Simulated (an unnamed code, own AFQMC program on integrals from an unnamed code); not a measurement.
# BSiH₂ (doublet): AFQMC on the coupled-cluster ladder at distance Si1–B2 = 5.405 Å, cc-pVDZ

How near does AFQMC come to the top of the ladder for BSiH₂ (doublet)?

The runs use the unnamed code, Gaussian basis, and an in-house AFQMC program on its integrals; all values are calculated; cc-pVDZ, frozen cores.

The runs, in order: PBE (unrestricted); r2SCAN (unrestricted); PBE0 (unrestricted); B3LYP (unrestricted); wB97M-V (unrestricted); B2PLYP (unrestricted); CCSD(T) on ROHF; CCSDT(Q) on ROHF; Phaseless AFQMC, CISD trial on ROHF; Phaseless AFQMC, single-determinant trial on ROHF; CCSD(T) on UHF; CCSDT(Q) on UHF; Phaseless AFQMC, CISD trial on UHF.

3 further runs of the same task are left out: 3 that didn't finish.

### Step 1. The geometry

The geometry derives from a PBE0/def2-TZVP stationary point (not a proven minimum). One bond is set to the value named and the two fragments are kept rigid.

4 atoms, charge 0, spin multiplicity 2.

Atoms are counted from 1 here; the program's logs count them from 0.

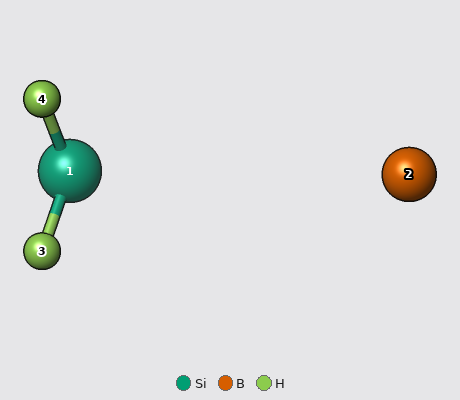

The geometry (silicon teal, boron orange, hydrogen green); atoms are numbered from 1 in the order of the file.

### Step 2. PBE (unrestricted)

Input file in.yaml:

```yaml
crystal:
  periodic: [false, false, false]
  atoms:
    - {symbol: Si, position_ang: [-0.165969, 0.000001, 1.402642]}
    - {symbol: B, position_ang: [0.313915, -0.000003, -3.981013]}
    - {symbol: H, position_ang: [0.628806, -1.206837, 1.808060]}
    - {symbol: H, position_ang: [0.628807, 1.206840, 1.808058]}
basis:
  gaussian: {orbitals: cc-pVDZ}
magnetization: {spin_polarized: true, initial_magnetization: 1}
hamiltonian: {xc: {name: PBE}}
output: {orbitals: {seedname: orbitals}}
```

The run is started by

```bash
dft run in.yaml --threads 1 --pin off --events-out ev --progress --plain --max-ram 1382MiB
```

Log:

```text
Functional definition: PBE
  name "PBE"
  cite "Perdew, Burke & Ernzerhof, Phys. Rev. Lett. 77, 3865 (1996) doi:10.1103/PhysRevLett.77.3865"
  parent pbe
  parameter kappa = 0.804
  parameter beta = 0.06672455060314922
  exchange = pbe_x(kappa = kappa, mu = beta*pi^2/3)
  correlation = pbe_c(beta = beta)
508 factors; their error is unknown
mean field evaluation 1: about -8565.7246 eV, gradient 1.4e1 eV
mean field evaluation 2: about -8321.5642 eV, gradient 9.6e1 eV
mean field evaluation 4: about -8338.9924 eV, gradient 9.2e1 eV
mean field evaluation 8: about -8572.3095 eV, gradient 4.9e0 eV
mean field evaluation 16: about -8572.9389 eV, gradient 1.4e-3 eV
mean field evaluation 32: about -8572.9389 eV, gradient 9.1e-6 eV
mean field evaluation 64: about -8572.4423 eV, gradient 4.2e0 eV
mean field evaluation 96: about -8572.9310 eV, gradient 1.8e-3 eV
mean field evaluation 128: about -8565.7070 eV, gradient 1.5e1 eV
mean field evaluation 160: about -8572.2030 eV, gradient 1.5e0 eV
mean field evaluation 192: about -8572.0461 eV, gradient 3.8e0 eV
mean field -8572.93889535 eV, -315.0496934573 hartree, gradient 9.1e-6 eV, S^2 0.957283; 13 other end points of the search recorded, 0 dependent functions left out
reference -8572.93893606 eV, -315.0496949535 hartree; 11, 10 occupied and 31, 32 virtual orbitals, 508 factors
Total energy: -8572.93893606 eV, -315.0496949535 hartree
```

Run time: 4.7 s. Hardware: 1 thread of AMD EPYC 9R45 (Zen 5), shared host.

From the report: ⟨S²⟩ of the determinant 0.957 (pure doublet: 0.75).

### Step 3. r2SCAN (unrestricted)

in.yaml, as its differences from that of step 2:

```diff
@@ -10,3 +10,2 @@
 magnetization: {spin_polarized: true, initial_magnetization: 1}
-hamiltonian: {xc: {name: PBE}}
-output: {orbitals: {seedname: orbitals}}
+hamiltonian: {xc: {name: r2SCAN}}
```

Launched as before.

Log, cut to the lines that bear on the results:

```text
Functional definition: r2SCAN
  name "r2SCAN"
  cite "Furness, Kaplan, Ning, Perdew & Sun, J. Phys. Chem. Lett. 11, 8208 (2020) doi:10.1021/acs.jpclett.0c02405"
  cite "Furness, Kaplan, Ning, Perdew & Sun, J. Phys. Chem. Lett. 11, 9248 (2020) doi:10.1021/acs.jpclett.0c03077"
  parent r2scan
[...]
508 factors; their error is unknown
[...]
mean field -8577.05583093 eV, -315.2009880494 hartree, gradient 8.3e-6 eV, S^2 1.199932; 11 other end points of the search recorded, 0 dependent functions left out
reference -8577.05584443 eV, -315.2009885455 hartree; 11, 10 occupied and 31, 32 virtual orbitals, 508 factors
Total energy: -8577.05584443 eV, -315.2009885455 hartree
```

Run time: 8 s. Hardware: 1 thread of AMD EPYC 9R45 (Zen 5), shared host.

From the report: ⟨S²⟩ of the determinant 1.200 (pure doublet: 0.75).

### Step 4. PBE0 (unrestricted)

in.yaml, as its differences from that of step 3:

```diff
@@ -10,2 +10,3 @@
 magnetization: {spin_polarized: true, initial_magnetization: 1}
-hamiltonian: {xc: {name: r2SCAN}}
+hamiltonian: {xc: {name: PBE0}}
+output: {orbitals: {seedname: orbitals}}
```

Same command.

Log, cut to the lines that bear on the results:

```text
Functional definition: PBE0
  name "PBE0"
  cite "Adamo & Barone, J. Chem. Phys. 110, 6158 (1999) doi:10.1063/1.478522"
  cite "Perdew, Burke & Ernzerhof, Phys. Rev. Lett. 77, 3865 (1996) doi:10.1103/PhysRevLett.77.3865"
  parent pbe
[...]
404 factors; integrals over basis functions are off by at most 9.8e-4 eV
[...]
mean field -8574.01113679 eV, -315.0890976036 hartree, gradient 8.9e-6 eV, S^2 1.039079; 7 other end points of the search recorded, 0 dependent functions left out
reference -8574.01116760 eV, -315.0890987356 hartree; 11, 10 occupied and 31, 32 virtual orbitals, 404 factors
Total energy: -8574.01116760 eV, -315.0890987356 hartree
```

Run time: 2.9 s. Hardware: 1 thread of AMD EPYC 9R45 (Zen 5), shared host.

From the report: ⟨S²⟩ of the determinant 1.039 (pure doublet: 0.75).

### Step 5. B3LYP (unrestricted)

in.yaml, as its differences from that of step 4:

```diff
@@ -10,3 +10,2 @@
 magnetization: {spin_polarized: true, initial_magnetization: 1}
-hamiltonian: {xc: {name: PBE0}}
-output: {orbitals: {seedname: orbitals}}
+hamiltonian: {xc: {name: B3LYP}}
```

Launched as before.

Log, cut to the lines that bear on the results:

```text
Functional definition: B3LYP
  name "B3LYP"
  cite "Stephens, Devlin, Chabalowski & Frisch, J. Phys. Chem. 98, 11623 (1994) doi:10.1021/j100096a001"
  cite "Becke, Phys. Rev. A 38, 3098 (1988) doi:10.1103/PhysRevA.38.3098"
  cite "Lee, Yang & Parr, Phys. Rev. B 37, 785 (1988) doi:10.1103/PhysRevB.37.785"
  cite "Vosko, Wilk & Nusair, Can. J. Phys. 58, 1200 (1980) doi:10.1139/p80-159"
[...]
404 factors; integrals over basis functions are off by at most 9.8e-4 eV
[...]
mean field -8579.34962085 eV, -315.2852832741 hartree, gradient 8.9e-6 eV, S^2 0.863552; 5 other end points of the search recorded, 0 dependent functions left out
reference -8579.34988903 eV, -315.2852931297 hartree; 11, 10 occupied and 31, 32 virtual orbitals, 404 factors
Total energy: -8579.34988903 eV, -315.2852931297 hartree
```

Wall time 2 s (1 thread of AMD EPYC 9R45 (Zen 5), shared host).

From the report: ⟨S²⟩ of the determinant 0.864 (pure doublet: 0.75).

### Step 6. wB97M-V (unrestricted)

in.yaml, as its differences from that of step 5:

```diff
@@ -10,2 +10,3 @@
 magnetization: {spin_polarized: true, initial_magnetization: 1}
-hamiltonian: {xc: {name: B3LYP}}
+hamiltonian: {xc: {name: wB97M-V}}
+output: {orbitals: {seedname: orbitals}}
```

Launched as before.

Log, cut to the lines that bear on the results:

```text
Functional definition: wB97M-V
  name "wB97M-V"
  cite "Mardirossian & Head-Gordon, J. Chem. Phys. 144, 214110 (2016) doi:10.1063/1.4952647"
  cite "Becke, J. Chem. Phys. 107, 8554 (1997) doi:10.1063/1.475007"
  cite "Vydrov & Van Voorhis, J. Chem. Phys. 133, 244103 (2010) doi:10.1063/1.3521275"
  # Of w^i u^j: cxij and so on, Table III.
[...]
  gx(w, u) = 1 - cx + cx01*u + cx10*w
  gss(w, u) = css00 + css04*u^4 + css10*w + css20*w^2 + css43*w^4*u^3
  gos(w, u) = cos00 + cos10*w + (cos20 + cos21*u)*w^2 + (cos60 + cos61*u)*w^6
[...]
      + integral(e_c_pw_mod_opposite_spin*gos(b97_w_opposite, b97_u_opposite)) + vv10(b, c)
404 factors; integrals over basis functions are off by at most 9.8e-4 eV
149 factors; integrals over basis functions are off by at most 1.2e-5 eV
[...]
mean field -8577.55058321 eV, -315.2191698603 hartree, gradient 9.4e-6 eV, S^2 0.750671; 6 other end points of the search recorded, 0 dependent functions left out
reference -8577.55062734 eV, -315.2191714820 hartree; 11, 10 occupied and 31, 32 virtual orbitals, 404 factors
Total energy: -8577.55062734 eV, -315.2191714820 hartree
```

Wall time 5.5 s (1 thread of AMD EPYC 9R45 (Zen 5), shared host).

From the report: ⟨S²⟩ of the determinant 0.751 (pure doublet: 0.75).

### Step 7. B2PLYP (unrestricted)

in.yaml, as its differences from that of step 6:

```diff
@@ -10,3 +10,3 @@
 magnetization: {spin_polarized: true, initial_magnetization: 1}
-hamiltonian: {xc: {name: wB97M-V}}
-output: {orbitals: {seedname: orbitals}}
+hamiltonian: {xc: {name: B2PLYP}}
+correlation: {electrons: outside_noble_gas}
```

The command is unchanged.

Log, cut to the lines that bear on the results:

```text
Functional definition: B2PLYP
  name "B2PLYP"
  cite "Grimme, J. Chem. Phys. 124, 034108 (2006) doi:10.1063/1.2148954"
  cite "Becke, Phys. Rev. A 38, 3098 (1988) doi:10.1103/PhysRevA.38.3098"
  cite "Lee, Yang & Parr, Phys. Rev. B 37, 785 (1988) doi:10.1103/PhysRevB.37.785"
[...]
404 factors; integrals over basis functions are off by at most 9.8e-4 eV
[...]
mean field -8573.19977014 eV, -315.0592804292 hartree, gradient 1.6e-8 eV, S^2 1.053703; 8 other end points of the search recorded, 0 dependent functions left out
6 core orbitals not correlated: weight in the atoms' cores, before any rotation towards them, 1.000 or more for the frozen orbitals, at most 0.000 for the correlated occupied ones
reference -8573.19994110 eV, -315.0592867119 hartree; 5, 4 occupied and 31, 32 virtual orbitals, 404 factors
second order -4.11205516 eV of doubles, -0.00000000 eV of singles
Total energy: -8574.31019600 eV, -315.1000878267 hartree
```

It took 5.5 s on 1 thread of AMD EPYC 9R45 (Zen 5), shared host.

From the report: ⟨S²⟩ of the determinant 1.054 (pure doublet: 0.75).

### Step 8. CCSD(T) on ROHF

in.yaml, as its differences from that of step 7:

```diff
@@ -9,4 +9,3 @@
   gaussian: {orbitals: cc-pVDZ}
-magnetization: {spin_polarized: true, initial_magnetization: 1}
-hamiltonian: {xc: {name: B2PLYP}}
-correlation: {electrons: outside_noble_gas}
+magnetization: {spin_polarized: false, initial_magnetization: 1}
+correlation: {method: ccsd_t, electrons: outside_noble_gas, hamiltonian_folder: ham}
```

The command is unchanged.

Log, cut to the lines that bear on the results:

```text
Functional definition: HF
  name "HF"
  cite "Fock, Z. Phys. 61, 126 (1930) doi:10.1007/BF01340294"
  parent pbe
[...]
404 factors; integrals over basis functions are off by at most 9.8e-4 eV
[...]
mean field -8559.08128310 eV, -314.5404356002 hartree, gradient 1.6e-9 eV, S^2 0.750000; 12 other end points of the search recorded, 0 dependent functions left out
[...]
determinant -8559.08128310 eV, -314.5404356002 hartree, with singles and doubles -8563.92933537 eV, -314.7185982352 hartree
determinant -8559.06591319 eV, -314.5398707665 hartree, with singles and doubles -8563.91620683 eV, -314.7181157701 hartree
determinant -8559.05886983 eV, -314.5396119276 hartree, with singles and doubles -8563.91088676 eV, -314.7179202610 hartree
determinant -8559.08128310 eV, -314.5404356002 hartree, with singles and doubles -8563.92954232 eV, -314.7186058403 hartree
determinant -8559.06591319 eV, -314.5398707665 hartree, with singles and doubles -8563.91644828 eV, -314.7181246432 hartree
determinant -8559.05886983 eV, -314.5396119276 hartree, with singles and doubles -8563.91119469 eV, -314.7179315772 hartree
determinant -8559.05660864 eV, -314.5395288307 hartree, with singles and doubles -8563.92960084 eV, -314.7186079908 hartree
determinant -8559.05660864 eV, -314.5395288307 hartree, with singles and doubles -8563.92904934 eV, -314.7185877238 hartree
unrestricted determinant -8559.37554528 eV, -314.5512495357 hartree, S^2 1.3006
6 core orbitals not correlated: weight in the atoms' cores, before any rotation towards them, 1.000 or more for the frozen orbitals, at most 0.000 for the correlated occupied ones
reference -8559.08128310 eV, -314.5404356002 hartree; 5, 4 occupied and 31, 32 virtual orbitals, 404 factors
second order -3.40808581 eV of doubles, -0.05980129 eV of singles
cycle   1  -4.84826173 eV  change   -2.5e-6 eV  update   8.3e-6
perturbative correction -0.08521319 eV, -0.0031315271 hartree
Total energy: -8564.01475802 eV, -314.7217374596 hartree
```

Wall time 3 s (1 thread of AMD EPYC 9R45 (Zen 5), shared host).

From the report: correlation -4.9335 eV; T1 0.017; largest double amplitude 0.13.

This run also writes the integrals to the folder ham.

### Step 9. CCSDT(Q) on ROHF

in.yaml, as its differences from that of step 8:

```diff
@@ -10,2 +10,2 @@
 magnetization: {spin_polarized: false, initial_magnetization: 1}
-correlation: {method: ccsd_t, electrons: outside_noble_gas, hamiltonian_folder: ham}
+correlation: {method: ccsdt_q, electrons: outside_noble_gas}
```

Same command.

Log, cut to the lines that bear on the results:

```text
Functional definition: HF
  name "HF"
  cite "Fock, Z. Phys. 61, 126 (1930) doi:10.1007/BF01340294"
  parent pbe
[...]
748 factors; integrals over basis functions are off by at most 1.5e-7 eV
[...]
mean field -8559.08130955 eV, -314.5404365725 hartree, gradient 1.8e-9 eV, S^2 0.750000; 12 other end points of the search recorded, 0 dependent functions left out
[...]
determinant -8559.08130955 eV, -314.5404365725 hartree, with singles and doubles -8563.92937379 eV, -314.7185996469 hartree
determinant -8559.06593520 eV, -314.5398715753 hartree, with singles and doubles -8563.91624309 eV, -314.7181171026 hartree
determinant -8559.05889622 eV, -314.5396128976 hartree, with singles and doubles -8563.91092574 eV, -314.7179216937 hartree
determinant -8559.08130955 eV, -314.5404365725 hartree, with singles and doubles -8563.92957878 eV, -314.7186071804 hartree
[...]
determinant -8559.05889622 eV, -314.5396128976 hartree, with singles and doubles -8563.91123505 eV, -314.7179330604 hartree
determinant -8559.05663386 eV, -314.5395297574 hartree, with singles and doubles -8563.92963737 eV, -314.7186093335 hartree
determinant -8559.05663386 eV, -314.5395297574 hartree, with singles and doubles -8563.92907911 eV, -314.7185888176 hartree
unrestricted determinant -8559.37557390 eV, -314.5512505877 hartree, S^2 1.3006
6 core orbitals not correlated: weight in the atoms' cores, before any rotation towards them, 1.000 or more for the frozen orbitals, at most 0.000 for the correlated occupied ones
reference -8559.08130955 eV, -314.5404365725 hartree; 5, 4 occupied and 31, 32 virtual orbitals, 748 factors
second order -3.40812498 eV of doubles, -0.05980126 eV of singles
cycle   1  -4.35548188 eV  change   -8.9e-1 eV  update   9.1e-2
[...]
cycle  41  -4.96057998 eV  change   -4.8e-8 eV  update   8.3e-7
perturbative correction -0.00255741 eV, -0.0000939832 hartree
Total energy: -8564.04444695 eV, -314.7228285076 hartree
```

Wall time 29 s (1 thread of AMD EPYC 9R45 (Zen 5), shared host); peak memory 0.53 GiB.

From the report: correlation -4.9631 eV; T1 0.017; largest double amplitude 0.13.

### Step 10. Phaseless AFQMC, CISD trial on ROHF

It reads the integrals that the CCSD(T) run on this determinant wrote.

The run is started by

```bash
afqmc ham --method phaseless --trial cisd --walkers 60 --populations 1 --least-time 40 --time-step 0.005 --steps-per-block 50 --equilibration-blocks 40 --max-blocks 300 --target-error 0.00072 --factor-cut 1e-05 --start spin_pure --seed 3502 --release-times 0.24,0.51,0.99,1.62,2.4 --release-step 0.03 --release-every 4 --taylor-order 6
```

Log:

```text
orbitals 36  electrons 5 4  factors 231 of 404
reference energy -314.54043560 Eh
CCSD correlation -0.17816989 Eh in 30 cycles, weight of the determinant in the CISD state 0.8531
energy of the start -314.718605 Eh
 block  time / (1/Eh)  mean weight  energy / Eh
     1     0.250  0.9994  -314.715830
     2     0.500  0.9993  -314.715212
     3     0.750  0.9987  -314.715899
     4     1.000  0.9983  -314.716635
     5     1.250  1.0018  -314.717146
     6     1.500  1.0008  -314.717725
     7     1.750  0.9999  -314.718312
     8     2.000  0.9983  -314.718636
     9     2.250  0.9986  -314.720512
    10     2.500  1.0021  -314.721552
    11     2.750  0.9987  -314.720509
    16     4.000  0.9997  -314.719246
    21     5.250  0.9999  -314.723334
    26     6.500  0.9997  -314.723349
    31     7.750  1.0006  -314.719827
    36     9.000  1.0000  -314.720142
    41    10.250  1.0011  -314.719253
    46    11.500  0.9993  -314.718439
    51    12.750  0.9978  -314.723771
    56    14.000  1.0011  -314.722309
    61    15.250  1.0008  -314.720390
    66    16.500  1.0000  -314.723719
    71    17.750  1.0015  -314.722836
    76    19.000  0.9999  -314.724171
    81    20.250  0.9978  -314.725028
    86    21.500  0.9997  -314.725112
    91    22.750  0.9985  -314.727221
    96    24.000  1.0001  -314.725671
   101    25.250  1.0003  -314.723409
   106    26.500  1.0005  -314.721864
   111    27.750  0.9993  -314.719425
   116    29.000  0.9993  -314.724420
   121    30.250  1.0008  -314.734302
   126    31.500  1.0015  -314.723924
   131    32.750  0.9990  -314.721743
   136    34.000  1.0015  -314.721973
   141    35.250  0.9990  -314.721726
   146    36.500  1.0004  -314.719756
   151    37.750  0.9995  -314.716609
   156    39.000  0.9999  -314.720938
   161    40.250  1.0017  -314.720248
   166    41.500  0.9975  -314.727410
   171    42.750  0.9996  -314.722323
   176    44.000  1.0021  -314.723561
   181    45.250  0.9991  -314.722232
   186    46.500  1.0009  -314.727002
   191    47.750  0.9972  -314.731428
   196    49.000  0.9972  -314.735924
blocks merged  error / Eh  count
     1  0.000279  160
     2  0.000336  80
     4  0.000392  40
     8  0.000489  20
    16  0.000597  10
released: time / (1/Eh)  energy / Eh  error  mean overlap
  0.24  -314.722937  0.000608  1.0078
  0.51  -314.722498  0.000354  1.0093
  0.99  -314.722790  0.000375  1.0146
  1.62  -314.723421  0.000473  1.0063
  2.40  -314.723512  0.000516  0.9913
energy -314.723191 +/- 0.000489 Eh
```

Energy -8564.0543 ± 0.0133 eV. Caveats: constraint bias not in the error. The error still grows with block length (0.0107 to 0.0162 eV), so the bar may be too small.

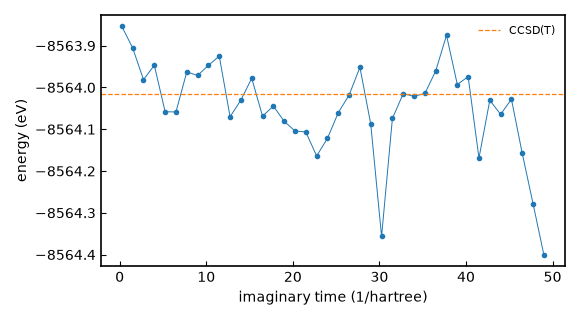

Block energies along the walk.

### Step 11. Phaseless AFQMC, single-determinant trial on ROHF

It reads the integrals that the CCSD(T) run on this determinant wrote.

The run is started by

```bash
afqmc ham --method phaseless --trial hf --walkers 120 --populations 1 --least-time 40 --time-step 0.005 --steps-per-block 20 --equilibration-blocks 160 --max-blocks 600 --target-error 0.00216 --factor-cut 1e-05 --start spin_pure --seed 3125 --taylor-order 6
```

Log:

```text
orbitals 36  electrons 5 4  factors 231 of 404
reference energy -314.54043560 Eh
CCSD correlation -0.17816989 Eh in 30 cycles, weight of the determinant in the CISD state 0.8531
energy of the start -314.540437 Eh
 block  time / (1/Eh)  mean weight  energy / Eh
     1     0.100  0.9993  -314.562507
     2     0.200  1.0007  -314.582045
     3     0.300  1.0018  -314.601392
     4     0.400  1.0011  -314.617970
     5     0.500  1.0007  -314.629714
     6     0.600  1.0002  -314.641179
     7     0.700  1.0012  -314.647726
     8     0.800  1.0011  -314.655104
     9     0.900  0.9999  -314.663626
    10     1.000  1.0002  -314.672472
    17     1.700  0.9998  -314.712889
    33     3.300  1.0001  -314.718210
    49     4.900  0.9989  -314.720810
    65     6.500  0.9997  -314.751696
    81     8.100  0.9996  -314.728198
    97     9.700  0.9998  -314.714141
   113    11.300  1.0003  -314.698078
   129    12.900  0.9999  -314.701671
   145    14.500  0.9993  -314.714828
   161    16.100  0.9985  -314.708388
   177    17.700  0.9988  -314.731753
   193    19.300  0.9980  -314.717896
   209    20.900  1.0017  -314.714125
   225    22.500  0.9999  -314.710591
   241    24.100  1.0010  -314.714292
   257    25.700  1.0015  -314.717200
   273    27.300  1.0003  -314.711833
   289    28.900  1.0014  -314.708668
   305    30.500  0.9995  -314.711618
   321    32.100  0.9984  -314.734641
   337    33.700  1.0008  -314.705649
   353    35.300  1.0001  -314.718542
   369    36.900  0.9995  -314.710227
   385    38.500  1.0028  -314.750151
   401    40.100  1.0002  -314.725641
   417    41.700  1.0005  -314.746456
   433    43.300  1.0015  -314.752899
   449    44.900  0.9992  -314.717651
   465    46.500  0.9996  -314.728805
   481    48.100  1.0004  -314.715235
   497    49.700  1.0005  -314.700482
   513    51.300  1.0012  -314.708502
   529    52.900  0.9984  -314.696806
   545    54.500  1.0002  -314.699316
   561    56.100  1.0002  -314.723243
   577    57.700  1.0002  -314.718830
   593    59.300  0.9969  -314.720742
   609    60.900  1.0018  -314.728324
   625    62.500  0.9998  -314.717166
   641    64.100  1.0005  -314.709893
   657    65.700  0.9993  -314.703775
blocks merged  error / Eh  count
     1  0.000743  500
     2  0.000969  250
     4  0.001263  125
     8  0.001686  62
    16  0.002125  31
    32  0.002795  15
energy -314.717771 +/- 0.002125 Eh
```

Hardware: 1 thread of AMD EPYC 9R45 (Zen 5), shared host.

Energy -8563.9068 ± 0.0578 eV. The run doesn't count as converged. Caveats: constraint bias not in the error; error not settled. The error still grows with block length (0.0459 to 0.0761 eV), so the bar may be too small.

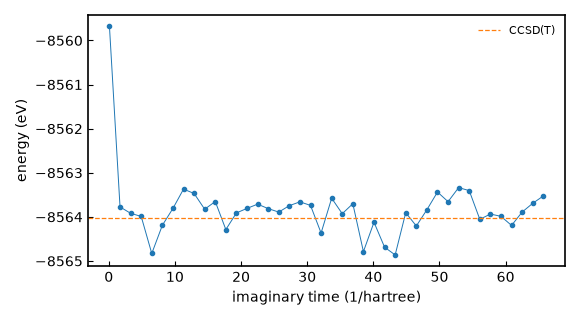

Block energies along the walk.

(Continued in part 2 of 2.)
